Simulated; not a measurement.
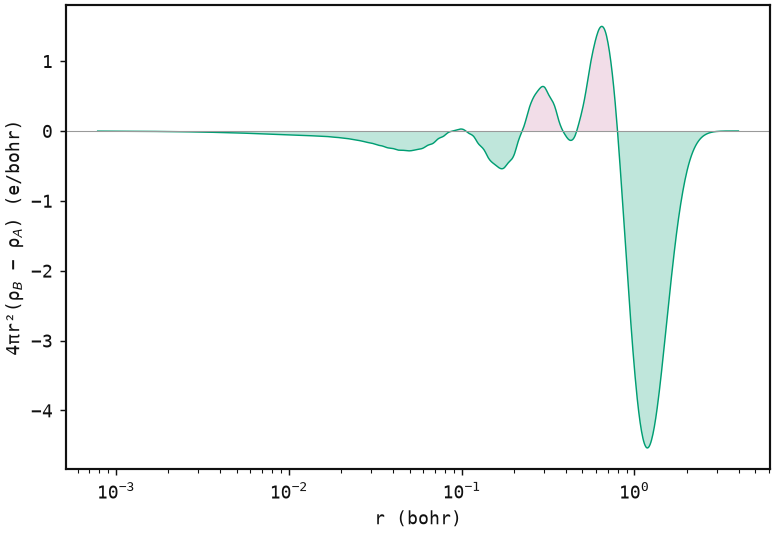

Two charge states of gadolinium were computed: Gd¹³⁺ in [Kr] 4d10 4f4 5s1 (4f5/2: 4); Gd¹⁰⁺ in [Kr] 4d10 4f3 5s2 5p3 (4f5/2: 3, 5p1/2: 2, 5p3/2: 1). Level of theory: Dirac Kohn-Sham, BLYP, spin-unpolarised, spherical densities, finite nucleus. Computed with the in-house radial solver.

The plot shows the radial density of run B less that of run A; on the logarithmic r axis, areas aren't charges.

Which run is A and which is B? Where does the charge move?

A is Gd¹⁰⁺ in [Kr] 4d10 4f3 5s2 5p3 (4f5/2: 3, 5p1/2: 2, 5p3/2: 1); B is Gd¹³⁺ in [Kr] 4d10 4f4 5s1 (4f5/2: 4). B holds 0.37 electrons more than A where the difference is positive (most at r = 0.65 bohr) and 3.4 electrons fewer where it is negative (most at r = 1.2 bohr), a net change of −3. The energy of B less that of A is 609.2 eV.

Cost: of two timed runs behind this, the shorter needed 0.11 s of wall time and the longer 0.13 s, on one thread (processor not recorded).
